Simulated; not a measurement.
HfN (F-43m), space group F-43m: partial phonon density of states against wavenumber.

Method: DFT PBEsol, scalar-relativistic, plane waves, PAW. Settings: cutoff 420 eV, 16×16×16 k-mesh, 4×4×4 q-mesh, Methfessel-Paxton occupations, smearing width 0.15 eV. With no gap, or one that is small against the smearing, the frequencies hang on the k mesh and the smearing, most of all near Kohn anomalies. The phonon runs are without spin polarisation, although the cell has an odd electron count. Spin-orbit coupling is left out, which can matter for the heavy elements here.

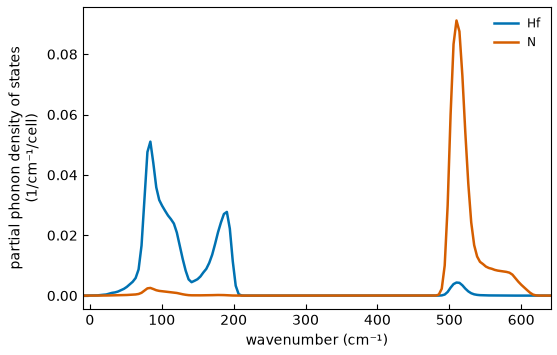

Partial phonon density of states against wavenumber.

**Question.** What does this show?

The most distinct maxima of the partial phonon density of states (Hf) lie at 84 and 191 cm⁻¹, the highest at 84.2 cm⁻¹. The top quarter of the spectrum is 96 % motion of N, the lightest element.

Cost of the run (DFPT phonons, PBEsol, HfN, 2 atoms, k-mesh 16×16×16, cutoff 420 eV, q-mesh 4×4×4): 12 min of wall time on 4 threads of Arm Neoverse V2, shared host.

[Hosts, paths, dates, database ids (printed as entryN), source tags and the programs' standing remarks are cut or masked in the printed files.]
